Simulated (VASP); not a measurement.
# Adsorption of C2H2 on the (0 0 1) face of PtSe2, part 6 of 6

Aim: how strongly C2H2 binds to the (0 0 1) face of PtSe2, and how it shifts the vacuum level. The molecule starts over a hollow site, flat. The start is a cell from a database of measured crystal structures.

VASP 6.6.1, plane waves and PAW; the level of theory is named at each step.

So far. Step 7 (Potential and states with the molecule): The vacuum level lies 5.63 eV above the highest filled level at the upper face; the two faces differ by 0.09 eV, the step that the slab's dipole of -0.023 e·Å makes.

The database entry behind the starting cell has ideal inner coordinates that were not refined, so it need not match the best structure at ambient conditions.

## Step 9: Slab, bad settings

This step: PBEsol; plane waves and PAW (Se, Pt, C, H) (VASP 6.6.1).

As a lesson, the run is repeated with a fault in its input.

Contents of INCAR:

```
SYSTEM = HPt2CSe4
PREC = Normal
ENCUT = 30
EDIFF = 1E-06
NELM = 68
ISMEAR = 0
SIGMA = 0.05
LREAL = Auto
ALGO = Fast
GGA = PS
NBANDS = 65
LASPH = .TRUE.
LORBIT = 11
LWAVE = .FALSE.
LCHARG = .FALSE.
NCORE = 4
IDIPOL = 3
LDIPOL = .TRUE.
DIPOL = 0.5 0.5 0.508
LVHAR = .TRUE.
LVACPOTAV = .TRUE.
```

Contents of POSCAR:

```
HPt2CSe4
1.0
    7.4480012092      0.0000000000      0.0000000000
   -3.7240006046      6.4501582546      0.0000000000
    0.0000000000      0.0000000000     20.5310000000
Se Pt C H
8 4 2 2
Selective dynamics
Direct
    0.3333333300      0.1666666700      0.3920900100  F F F
    0.3333333300      0.6666666700      0.3920900100  F F F
    0.8333333300      0.1666666700      0.3920900100  F F F
    0.8333333300      0.6666666700      0.3920900100  F F F
    0.1667863695      0.3331531322      0.5167665031  T T T
    0.1679406939      0.8342972203      0.5170851596  T T T
    0.6661406877      0.3317490955      0.5170313098  T T T
    0.6654974317      0.8340463384      0.5170750303  T T T
    0.9996920859      0.9997226996      0.4546769668  T T T
    0.0000703351      0.5002285601      0.4546311253  T T T
    0.4997789107      0.0001804852      0.4541320645  T T T
    0.5002834494      0.5000779441      0.4547119470  T T T
    0.8510589045      0.6837983786      0.6691515715  T T T
    0.9175433767      0.5657045488      0.6655207716  T T T
    0.7919666333      0.7889759414      0.6705504260  T T T
    0.9766002214      0.4605744275      0.6608358673  T T T
```

Contents of KPOINTS:

```
Automatic mesh
0
Gamma
3 3 1
0 0 0
```

PAW data sets: Se, Pt, C and H (PBE family, release 64).

Command:

```bash
$ mpirun -np 4 vasp_std
```

What it wrote:

```text
[... set-up lines as in an earlier step ...]
 entering main loop
       N       E                     dE             d eps       ncg     rms          rms(c)
DAV:   1    -0.529825071153E+03   -0.52983E+03   -0.77640E+03   962   0.144E+02
DAV:   2    -0.657258526633E+03   -0.12743E+03   -0.12250E+03   776   0.661E+01
DAV:   3    -0.661411457071E+03   -0.41529E+01   -0.40634E+01   804   0.111E+01
DAV:   4    -0.661473862664E+03   -0.62406E-01   -0.62035E-01   812   0.108E+00
DAV:   5    -0.661474972623E+03   -0.11100E-02   -0.11088E-02   780   0.122E-01BRMIX: very serious problems
 the old and the new charge density differ
 old charge density:    98.00000 new   98.00286
    0.293E+02
RMM:   6    -0.248550920866E+03    0.41292E+03   -0.49598E+02   870   0.395E+01BRMIX: very serious problems
 the old and the new charge density differ
 old charge density:    98.00286 new   98.00389
    0.209E+02
RMM:   7    -0.126406186120E+03    0.12214E+03   -0.70662E+02  1025   0.510E+01BRMIX: very serious problems
 the old and the new charge density differ
 old charge density:    98.00389 new   98.00488
    0.420E+01
RMM:   8    -0.123088832991E+03    0.33174E+01   -0.16473E+02   929   0.222E+01    0.360E+01
RMM:   9    -0.129368475824E+03   -0.62796E+01   -0.76587E+01   948   0.111E+01    0.215E+01
RMM:  10    -0.129976786774E+03   -0.60831E+00   -0.37318E+01   891   0.780E+00    0.123E+01
RMM:  11    -0.130660857662E+03   -0.68407E+00   -0.18264E+01   904   0.533E+00    0.696E+00
[...]
RMM:  66    -0.132865184326E+03    0.62243E+00   -0.48542E-02  1300   0.759E-01    0.786E+00
RMM:  67    -0.132883104926E+03   -0.17921E-01   -0.65547E-02  1112   0.404E-01    0.793E+00
RMM:  68    -0.132894272971E+03   -0.11168E-01   -0.61192E-02  1101   0.367E-01
 -----------------------------------------------------------------------------
|                                                                             |
|           W    W    AA    RRRRR   N    N  II  N    N   GGGG   !!!           |
|           W    W   A  A   R    R  NN   N  II  NN   N  G    G  !!!           |
|           W    W  A    A  R    R  N N  N  II  N N  N  G       !!!           |
|           W WW W  AAAAAA  RRRRR   N  N N  II  N  N N  G  GGG   !            |
|           WW  WW  A    A  R   R   N   NN  II  N   NN  G    G                |
|           W    W  A    A  R    R  N    N  II  N    N   GGGG   !!!           |
|                                                                             |
|     The minimum charge density times volume of the cell along the axis      |
|     of the dipole correction is larger 1E-1, which could mean that your     |
|     workfunction is not accurate as there is no field free region in        |
|     your cell. Please consider either increasing the size of your cell      |
|     along the dipole correction (vacuum dimension) or perhaps               |
|     increasing the precision of your calculation.                           |
|                                                                             |
 -----------------------------------------------------------------------------

 [... a notice as in an earlier step ...]

 -----------------------------------------------------------------------------
|                                                                             |
|           W    W    AA    RRRRR   N    N  II  N    N   GGGG   !!!           |
|           W    W   A  A   R    R  NN   N  II  NN   N  G    G  !!!           |
|           W    W  A    A  R    R  N N  N  II  N N  N  G       !!!           |
|           W WW W  AAAAAA  RRRRR   N  N N  II  N  N N  G  GGG   !            |
|           WW  WW  A    A  R   R   N   NN  II  N   NN  G    G                |
|           W    W  A    A  R    R  N    N  II  N    N   GGGG   !!!           |
|                                                                             |
|     The electronic self-consistency was not achieved in the given           |
|     number of steps (NELM). The forces and other quantities evaluated       |
|     might not be reliable so examine the results carefully. If you find     |
|     spurious results, we suggest increasing NELM, if you were close to      |
|     convergence or switching to a different ALGO or adjusting the           |
|     density mixing parameters otherwise.                                    |
|                                                                             |
 -----------------------------------------------------------------------------

   1 F= -.13289427E+03 E0= -.13289114E+03  d E =-.626878E-02
 -----------------------------------------------------------------------------
|                                                                             |
|           W    W    AA    RRRRR   N    N  II  N    N   GGGG   !!!           |
|           W    W   A  A   R    R  NN   N  II  NN   N  G    G  !!!           |
|           W    W  A    A  R    R  N N  N  II  N N  N  G       !!!           |
|           W WW W  AAAAAA  RRRRR   N  N N  II  N  N N  G  GGG   !            |
|           WW  WW  A    A  R   R   N   NN  II  N   NN  G    G                |
|           W    W  A    A  R    R  N    N  II  N    N   GGGG   !!!           |
|                                                                             |
|     The minimum charge density times volume of the cell along the axis      |
|     of the dipole correction is larger 1E-1, which could mean that your     |
|     workfunction is not accurate as there is no field free region in        |
|     your cell. Please consider either increasing the size of your cell      |
|     along the dipole correction (vacuum dimension) or perhaps               |
|     increasing the precision of your calculation.                           |
|                                                                             |
 -----------------------------------------------------------------------------

 [... a notice as in an earlier step ...]
```

The job ended after 28 s (4 MPI ranks of Intel Xeon 6975P-C (Granite Rapids), shared host; peak memory 0.39 GiB).

Parts of OUTCAR (step 9):

```text
 dipolmoment           0.000000      0.000000      0.158665 electrons x Angstroem

 k-point     1 :       0.0000    0.0000    0.0000
  band No.  band energies     occupation
    ...
     46      -2.4921      2.00000
     47      -2.2979      2.00000
     48      -1.1181      2.00000
     49      -1.1051      2.00000
     50      -1.0955      2.00000
     51       2.3566      0.00000
     52       2.5770      0.00000
     53       2.8760      0.00000
     54       3.0407      0.00000
     55       3.1067      0.00000
    ...

  Total     -227.3838156   -273.8184685   -443.6050263   -100.5887942      6.2932521    -10.7733881
  in kB     -369.3600502   -444.7880471   -720.5876741   -163.3954553     10.2226973    -17.5001864
  external PRESSURE =    -511.5785904 kB  Pullay stress =       0.0000000 kB

 POSITION                                       TOTAL-FORCE (eV/Angst)
 -----------------------------------------------------------------------------------
      1.86200      1.07503      8.05000        -0.106703      0.098068    -14.843554
     -0.00000      4.30011      8.05000        -0.426604      0.146135    -15.079045
      5.58600      1.07503      8.05000        -0.007162     -0.038676    -14.814829
      3.72400      4.30011      8.05000        -0.031075     -0.175194    -15.273078
      0.00156      2.14889     10.60973         0.624285      0.285810     14.947488
     -1.85610      5.38135     10.61628         0.065416      0.005270     14.928455
      3.72598      2.13983     10.61517        -0.341409     -0.222638     15.162347
      1.85064      5.37973     10.61607        -0.592320     -0.332213     14.183471
      3.72274      6.44837      9.33497         0.781310     -0.375063     -0.115842
     -1.86233      3.22655      9.33403        -0.199899      0.826344     -0.489986
      3.72168      0.00116      9.32379        -0.008816      0.239629     -0.273943
      1.86382      3.22558      9.33569         0.103272     -0.061977      1.827665
      3.79222      4.41061     13.73835       -49.898033     41.260647      4.859927
      4.72718      3.64888     13.66381        50.642322    -42.009767     -4.051354
      2.96042      5.08902     13.76707       -23.816938     19.380515      1.305959
      5.55854      2.97078     13.56762        23.212356    -19.026890     -2.273683
 -----------------------------------------------------------------------------------
    total drift:                                0.439037      0.044975     -2.871899

  FREE ENERGIE OF THE ION-ELECTRON SYSTEM (eV)
  ---------------------------------------------------
  free  energy   TOTEN  =      -132.8942729712 eV

  energy  without entropy=     -132.8880041950  energy(sigma->0) =     -132.89113858

[... 5 parts as in an earlier step ...]

[... 13 further parts left out ...]
[key lines of the parts left out:]
E-fermi :  -0.2353
```

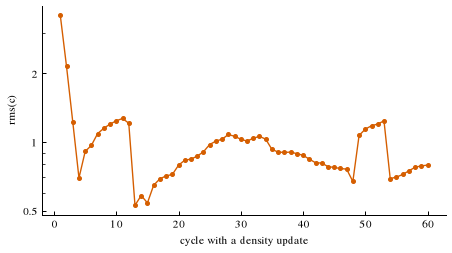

The change of the charge density, rms(c), over the last cycles.

The electronic loop ended without reaching EDIFF, so its numbers are not used.

At the end rms(c) stands at 8e-01, with no steady fall over the second half of the cycles shown.

The fault in the input: cutoff typed in rydberg (ENCUT = 30). ENCUT is in eV: 1 Ry is 13.6 eV.

## Step 10: Summary of results

- adsorption energy: -0.0199 eV
- shortest molecule-surface distance: 3.35 Å
- nearest pair: H-Se
- highest filled level below the vacuum, with the molecule: 5.63 eV
- change of that level's depth: -0.121 eV

**Reading.** C2H2 binds by 0.02 eV, with H-Se at 3.35 Å as the closest contact, and the energy to take an electron out through the upper face falls by 0.12 eV. At the end the adsorbate's closest contact with the slab is H-Se at 3.35 Å, 1.15 Å to the side of the slab's atom, and its lowest atom lies 2.95 Å above the highest atom of the slab. The most stretched bond, C-H, goes from 1.07 Å in the free molecule to 1.08 Å, so the molecule stays whole. The closest contact is 2.22 times the sum of the covalent radii, too long for a chemical bond. All runs with the molecule are without spin. The energy includes any attraction or repulsion between the molecule and its images. The functional lacks long-range dispersion, so weak binding is likely underestimated. The energy holds no zero-point or thermal part and belongs to this coverage, this thin slab and the geometry reached, which no test shows to be a minimum. Semilocal band edges put the ionisation potential too low and the gap too small. Spin-orbit coupling is left out, which matters for the heavy elements here. The cell in the plane was kept as given and was not relaxed here. The slab has a gap, so the level below the vacuum is counted from the highest filled level. A relaxation stopped short of its threshold, at a residual force of 0.11 eV/Å, so the energy of that state, where it is used, is an upper bound. The slab is a single thin layer, with no crystal below it.

[Lines on the potential files, build, host, timing and source positions are cut from VASP's logs without a mark.]

[Logs are printed without paths, hosts, clocks, repeated set-up lines and the standing remarks that a program may print on its own settings, such as how far it seeks lower states.]

[Hosts, paths, dates, database ids (printed as entryN), source tags and the programs' standing remarks are cut or masked in the printed files.]

[Runs that stopped without an error message from VASP are left out.]

[In band tables of VASP the shares of atoms and orbitals are scaled to a sum of 1 inside the atoms' spheres.]
